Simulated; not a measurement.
# Run report: Ag6N, geometry relaxation (part 3 of 3)

Continued. System: Ag6N (slab, 14 atoms in the cell). Method: DFT PBE+D3(BJ), scalar-relativistic, plane waves, PAW, no spin polarisation; cutoff 420 eV, 4×4×1 k-mesh, Gaussian smearing of 0.1 eV. The structure derives from an entry of the Crystallography Open Database. The input holds or restrains some coordinates. It belongs to a series of runs on one base structure; here: 1 N2 a cell, tilted, over a bridge Ag-Ag site.

Geometry of the input (Å; fractional positions):
```
5.7607  0.0000  0.0000
-2.8803  4.9889  0.0000
0.0000  0.0000  23.7108
Ag 0.3333  0.1667  0.3374
Ag 0.3333  0.6667  0.3374
Ag 0.8333  0.1667  0.3374
Ag 0.8333  0.6667  0.3374
Ag 0.6667  0.3333  0.4373
Ag 0.6667  0.8333  0.4373
Ag 0.1667  0.3333  0.4373
Ag 0.1667  0.8333  0.4373
Ag 0.0000  0.5000  0.5373
Ag 0.0000  0.0000  0.5373
Ag 0.5000  0.5000  0.5373
Ag 0.5000  0.0000  0.5373
N  0.3247  0.5787  0.6742
N  0.2500  0.5000  0.6317
```

**Output, continued**
```
  k-point 9: bands = ["-89.5545", "-89.5531", "-89.5483", "-89.5469", "-89.3298", "-89.3252", "-89.3183", "-89.3143", "-89.3139", "-89.3135", "-89.3078", "-89.3075", "-53.0842", "-53.0832", "-53.0447", "-53.0435", "-53.0431", "-53.0421", "-53.0355", "-53.0340", "-53.0338", "-53.0323", "-52.9934", "-52.9924", "-52.8580", "-52.8574", "-52.8464", "-52.8458", "-52.8220", "-52.8182", "-52.8099", "-52.8077", "-52.8076", "-52.8066", "-52.8001", "-52.7999", "-52.7885", "-52.7832", "-52.7764", "-52.7724", "-52.7703", "-52.7700", "-52.7692", "-52.7686", "-52.7646", "-52.7642", "-52.7602", "-52.7596", "-21.3231", "-6.6941", "-4.7806", "-4.7695", "-3.6180", "-3.6154", "-3.4524", "-3.2962", "-3.2952", "-3.2393", "-3.2393", "-3.1066", "-3.1061", "-2.9957", "-2.9948", "-2.9883", "-2.9859", "-2.8374", "-2.8367", "-2.7146", "-2.7134", "-2.4845", "-2.4834", "-2.4346", "-2.4343", "-2.4198", "-2.4194", "-2.2804", "-2.2795", "-2.0120", "-2.0118", "-1.9861", "-1.9850", "-1.8876", "-1.8849", "-1.8640", "-1.8637", "-1.6937", "-1.6926", "-1.6702", "-1.6695", "-1.6644", "-1.6631", "-1.5442", "-1.5434", "-1.4667", "-1.4638", "-1.3891", "-1.3888", "-1.3410", "-1.3319", "-1.2544", "-1.2538", "-1.1932", "-1.1903", "-1.1419", "-1.1406", "-0.9689", "-0.9685", "-0.9332", "-0.9325", "-0.5954", "-0.5948", "-0.5913", "-0.5910", "-0.4208", "-0.4205", "0.0751", "0.0933", "2.2900", "2.2911", "2.6618", "2.7054", "3.5821", "3.5987", "4.7434", "4.8737", "5.3181", "5.4102", "5.8271", "5.9243", "7.4779", "7.9402", "8.1392", "8.1889", "8.5399", "8.5567", "8.6411", "8.8194", "8.8311", "8.8609", "9.0563", "9.1066", "9.6931", "9.8263"]
--- Relaxed structure (15 steps of the walk, 12 accepted, 0 SCFs on fresh bases) ---
  F+E_penalty+E_count = -91856.70638678 eV   max|allowed force component| = 9.228e-3 eV/Å
  atoms:
    - { symbol: Ag, position: [0.33333333330000003, 0.1666666667, 0.3373995391] }
    - { symbol: Ag, position: [0.3333333333, 0.6666666667, 0.3373995391] }
    - { symbol: Ag, position: [0.8333333333000001, 0.1666666667, 0.3373995391] }
    - { symbol: Ag, position: [0.8333333333000001, 0.6666666667, 0.3373995391] }
    - { symbol: Ag, position: [0.6667901113716702, 0.33305780747914404, 0.4370785202084949] }
    - { symbol: Ag, position: [0.666792625135473, 0.833245479396481, 0.43716886124709103] }
    - { symbol: Ag, position: [0.16666897522648944, 0.3331126562678187, 0.4371820258013982] }
    - { symbol: Ag, position: [0.16674351867265547, 0.8331688116898727, 0.43720560228702404] }
    - { symbol: Ag, position: [-0.00010942669363925295, 0.49959312289814223, 0.536868345619236] }
    - { symbol: Ag, position: [0.00012756963613090155, -0.00038262519873329576, 0.5370914104751102] }
    - { symbol: Ag, position: [0.5003756165088182, 0.4996069988862491, 0.5366742261354916] }
    - { symbol: Ag, position: [0.5000972644984089, -0.00029718950593522097, 0.5369453415343489] }
    - { symbol: N, position: [0.385803399057437, 0.6376286476795338, 0.6957879047543826] }
    - { symbol: N, position: [0.1903181309559196, 0.4756057056165342, 0.6807190952191031] }
```

**Trajectory as extended XYZ (Å, eV, eV/Å), 7 of the 15 frames kept, from step=1 to step=15**
```
14
Lattice="5.7607 0.0000 0.0000 -2.8803 4.9889 0.0000 0.0000 0.0000 23.7108" Properties=species:S:1:pos:R:3:forces:R:3 step=1 energy=-91856.40359
Ag    1.4402    0.8315    8.0000    0.0075  -0.0026   0.0487
Ag    0.0000    3.3259    8.0000    0.0004   0.0032   0.0377
Ag    4.3205    0.8315    8.0000   -0.0067  -0.0029   0.0462
Ag    2.8803    3.3259    8.0000   -0.0010   0.0013   0.0358
Ag    2.8803    1.6630   10.3689    0.0077   0.0005   0.0361
Ag    1.4402    4.1574   10.3689   -0.0197  -0.0182   0.0285
Ag    0.0000    1.6630   10.3689   -0.0100   0.0411  -0.0057
Ag   -1.4402    4.1574   10.3689    0.0239  -0.0257   0.0262
Ag   -1.4402    2.4944   12.7387   -0.2583   0.0240  -0.2996
Ag    0.0000    0.0000   12.7387    0.0068  -0.1725  -0.1655
Ag    1.4402    2.4944   12.7387    0.2693   0.0114  -0.3158
Ag    2.8803    0.0000   12.7387   -0.0074   0.1339  -0.1676
N     0.2038    2.8869   15.9859    0.2063   0.4118   1.0682
N     0.0000    2.4944   14.9787   -0.2191  -0.4057  -0.3745
14
Lattice="5.7607 0.0000 0.0000 -2.8803 4.9889 0.0000 0.0000 0.0000 23.7108" Properties=species:S:1:pos:R:3:forces:R:3 step=3 energy=-91856.59295
Ag    1.4402    0.8315    8.0000   -0.0044  -0.0022  -0.0483
Ag    0.0000    3.3259    8.0000    0.0014  -0.0026  -0.0607
Ag    4.3205    0.8315    8.0000    0.0047  -0.0038  -0.0531
Ag    2.8803    3.3259    8.0000   -0.0008   0.0042  -0.0578
Ag    2.8813    1.6605   10.3297   -0.0012   0.0046  -0.0266
Ag    1.4375    4.1550   10.3334    0.0116   0.0067  -0.0201
Ag   -0.0011    1.6643   10.3362    0.0023  -0.0220  -0.0091
Ag   -1.4362    4.1546   10.3326   -0.0131   0.0090  -0.0199
Ag   -1.4504    2.4935   12.6588    0.0512  -0.0033  -0.0003
Ag    0.0006   -0.0210   12.6572    0.0005   0.0588   0.0322
Ag    1.4507    2.4918   12.6575   -0.0427   0.0000  -0.0056
Ag    2.8798    0.0111   12.6609    0.0002  -0.0550   0.0326
N     0.2542    3.0143   16.2392   -0.6754  -1.3579  -1.9815
N    -0.0545    2.3947   15.3534    0.6658   1.3637   2.2201
14
Lattice="5.7607 0.0000 0.0000 -2.8803 4.9889 0.0000 0.0000 0.0000 23.7108" Properties=species:S:1:pos:R:3:forces:R:3 step=6 energy=-91856.69983
Ag    1.4402    0.8315    8.0000    0.0008  -0.0037  -0.0110
Ag    0.0000    3.3259    8.0000    0.0001   0.0027  -0.0093
Ag    4.3205    0.8315    8.0000   -0.0003  -0.0035  -0.0140
Ag    2.8803    3.3259    8.0000    0.0003   0.0021  -0.0091
Ag    2.8815    1.6605   10.3577   -0.0006   0.0041  -0.0025
Ag    1.4401    4.1575   10.3602    0.0024  -0.0024   0.0003
Ag    0.0000    1.6614   10.3590    0.0006   0.0003   0.0021
Ag   -1.4391    4.1570   10.3607   -0.0025  -0.0015   0.0002
Ag   -1.4414    2.4930   12.7146    0.0055  -0.0003   0.0131
Ag    0.0009   -0.0038   12.7235    0.0002   0.0038  -0.0020
Ag    1.4436    2.4927   12.7104   -0.0043   0.0006   0.0149
Ag    2.8806   -0.0006   12.7243    0.0008  -0.0038  -0.0075
N     0.3003    3.1275   16.6306   -0.0552  -0.1084  -0.1212
N    -0.0977    2.3600   15.9438    0.0523   0.1098   0.1462
14
Lattice="5.7607 0.0000 0.0000 -2.8803 4.9889 0.0000 0.0000 0.0000 23.7108" Properties=species:S:1:pos:R:3:forces:R:3 step=8 energy=-91856.70496
Ag    1.4402    0.8315    8.0000    0.0001  -0.0022  -0.0016
Ag    0.0000    3.3259    8.0000    0.0002   0.0009  -0.0021
Ag    4.3205    0.8315    8.0000    0.0015  -0.0016  -0.0048
Ag    2.8803    3.3259    8.0000    0.0011   0.0016  -0.0043
Ag    2.8825    1.6620   10.3620   -0.0001  -0.0001   0.0001
Ag    1.4416    4.1571   10.3634    0.0001   0.0008   0.0001
Ag    0.0010    1.6624   10.3642    0.0006  -0.0009   0.0016
Ag   -1.4387    4.1565   10.3642   -0.0002   0.0010   0.0007
Ag   -1.4384    2.4935   12.7279    0.0002  -0.0004  -0.0028
Ag    0.0029   -0.0016   12.7298    0.0002   0.0011   0.0029
Ag    1.4453    2.4939   12.7223   -0.0019  -0.0017  -0.0009
Ag    2.8825   -0.0004   12.7261    0.0008  -0.0002   0.0045
N     0.3400    3.1628   16.5651    0.0144   0.0212   0.0043
N    -0.1784    2.3320   16.0584   -0.0170  -0.0196   0.0021
14
Lattice="5.7607 0.0000 0.0000 -2.8803 4.9889 0.0000 0.0000 0.0000 23.7108" Properties=species:S:1:pos:R:3:forces:R:3 step=10 energy=-91856.70541
Ag    1.4402    0.8315    8.0000   -0.0003  -0.0025   0.0007
Ag    0.0000    3.3259    8.0000    0.0000   0.0012   0.0022
Ag    4.3205    0.8315    8.0000    0.0015  -0.0019  -0.0018
Ag    2.8803    3.3259    8.0000    0.0010   0.0020  -0.0003
Ag    2.8820    1.6618   10.3633    0.0003  -0.0001  -0.0006
Ag    1.4414    4.1574   10.3654   -0.0003   0.0000   0.0009
Ag    0.0009    1.6621   10.3657   -0.0005   0.0003  -0.0016
Ag   -1.4391    4.1570   10.3662    0.0004  -0.0003   0.0003
Ag   -1.4393    2.4931   12.7285   -0.0001   0.0014   0.0033
Ag    0.0023   -0.0011   12.7348    0.0000  -0.0031  -0.0027
Ag    1.4441    2.4932   12.7243    0.0006   0.0013   0.0019
Ag    2.8822   -0.0010   12.7313   -0.0005   0.0003  -0.0026
N     0.3379    3.1771   16.5692   -0.0257  -0.0429  -0.0318
N    -0.1903    2.3316   16.0971    0.0235   0.0443   0.0320
14
Lattice="5.7607 0.0000 0.0000 -2.8803 4.9889 0.0000 0.0000 0.0000 23.7108" Properties=species:S:1:pos:R:3:forces:R:3 step=13 energy=-91856.50099 accepted=F
Ag    1.4402    0.8315    8.0000   -0.0016  -0.0029   0.0039
Ag    0.0000    3.3259    8.0000   -0.0003   0.0008   0.0070
Ag    4.3205    0.8315    8.0000    0.0025  -0.0019   0.0022
Ag    2.8803    3.3259    8.0000    0.0013   0.0031   0.0038
Ag    2.8817    1.6620   10.3646    0.0015   0.0000   0.0012
Ag    1.4417    4.1576   10.3673   -0.0017  -0.0003   0.0072
Ag    0.0015    1.6621   10.3681   -0.0019   0.0022  -0.0069
Ag   -1.4391    4.1578   10.3684    0.0013  -0.0025   0.0029
Ag   -1.4386    2.4926   12.7288   -0.0109   0.0057   0.0095
Ag    0.0025    0.0006   12.7414   -0.0031  -0.0146  -0.0105
Ag    1.4425    2.4927   12.7284    0.0128   0.0082  -0.0025
Ag    2.8824   -0.0004   12.7372    0.0010   0.0008  -0.0121
N     0.4622    3.1615   16.3557   -4.9659  -4.2632  -0.9211
N    -0.4101    2.4132   16.1937    4.9654   4.2649   0.9154
14
Lattice="5.7607 0.0000 0.0000 -2.8803 4.9889 0.0000 0.0000 0.0000 23.7108" Properties=species:S:1:pos:R:3:forces:R:3 step=15 energy=-91856.70639
Ag    1.4402    0.8315    8.0000   -0.0008  -0.0028   0.0012
Ag    0.0000    3.3259    8.0000   -0.0002   0.0008   0.0023
Ag    4.3205    0.8315    8.0000    0.0017  -0.0021  -0.0016
Ag    2.8803    3.3259    8.0000    0.0010   0.0022   0.0001
Ag    2.8818    1.6616   10.3635    0.0002   0.0000   0.0002
Ag    1.4411    4.1570   10.3656   -0.0001   0.0000   0.0005
Ag    0.0006    1.6619   10.3659   -0.0002   0.0002  -0.0010
Ag   -1.4392    4.1566   10.3665    0.0000  -0.0003   0.0002
Ag   -1.4396    2.4924   12.7296   -0.0002   0.0004   0.0018
Ag    0.0018   -0.0019   12.7348   -0.0002  -0.0011  -0.0002
Ag    1.4435    2.4925   12.7250    0.0009   0.0008   0.0000
Ag    2.8817   -0.0015   12.7314    0.0000   0.0005  -0.0014
N     0.3859    3.1811   16.4977   -0.0038  -0.0076  -0.0056
N    -0.2735    2.3727   16.1404    0.0018   0.0092   0.0033
```

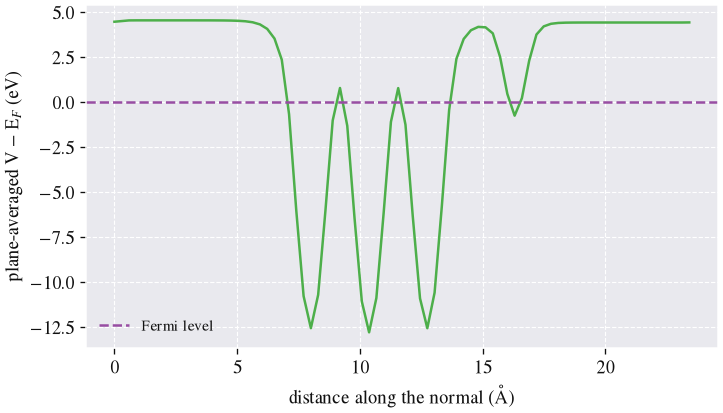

*Plane average of the electrostatic potential energy of an electron across the cell, from the Fermi level.*

The vacuum level lies 4.43 eV above the Fermi level on the upper side and 4.55 eV on the lower.

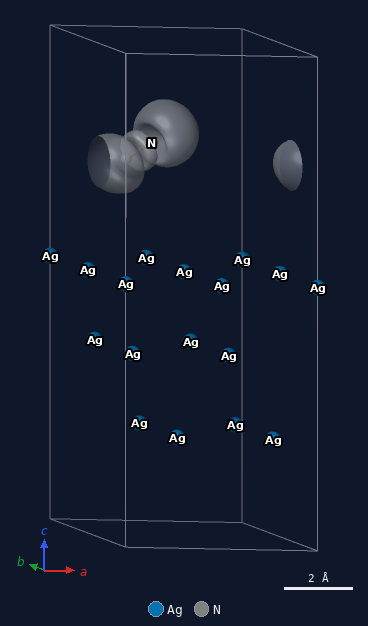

*Isosurface of the ELF at 0.75 (grey), seen slightly off an axis. Core shells and regions of very low density are left out. Sticks mark near contacts.*

Profiles from the grid: N–N (1.10 Å): the ELF peaks at about 0.85 between the atoms (inside overlapping PAW spheres, so only a guide); a multiple bond by its length, whose ELF region spreads away from the axis. Ag–Ag (2.88 Å): the ELF is about 0.15 at the midpoint (no localised pair between them). The plotted fields are those of the smooth pseudo-waves, so they aren't physical inside the PAW spheres.

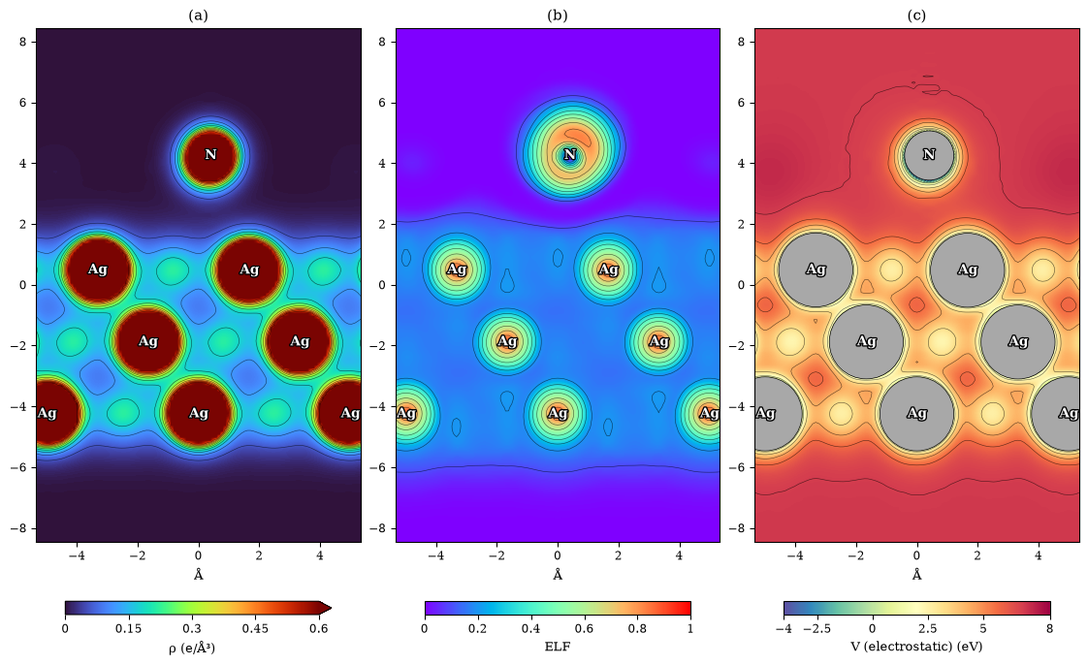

*(a) valence electron density; (b) electron localisation function; (c) electrostatic potential (local pseudopotential plus Hartree) felt by an electron on the (110) plane of the calculation cell, a cut from vacuum to vacuum. Grey discs, where drawn, cover atomic cores.*

Atoms in the plane: Ag and N. Ag–Ag (2.89 Å): ρ at the midpoint is about 0.21 e/Å³; the ELF is about 0.15 at the midpoint; no localised pair between them. The density dies away to nearly zero in the vacuum. The strong features right at Ag lie inside the PAW spheres (semicore, d or f shells) and say nothing about bonding.

**Key numbers**

- outcome: converged under the restraints of the input
- electrons treated: 238
- free energy: −91856.7064 eV
- work function, top face: 4.43 eV
- work function, bottom face: 4.55 eV
- Fermi energy: 2.382 eV
- gap on the k-point mesh: none (metallic)
- final volume: 681.43 Å³
- work function (upper face): 4.43 eV
- largest force (length of the vector) at the end, held atoms and coordinates included: 0.010 eV/Å
- hardware: 4 threads of Intel Xeon @ 2.50GHz (Skylake/Cascade Lake), 32 GiB of memory available, shared host
- wall time: 5.8 min (CPU time 23 min)
- peak memory: 2.4 GiB

Warnings of the run: the exchange-correlation potential is rough where the density is thin.
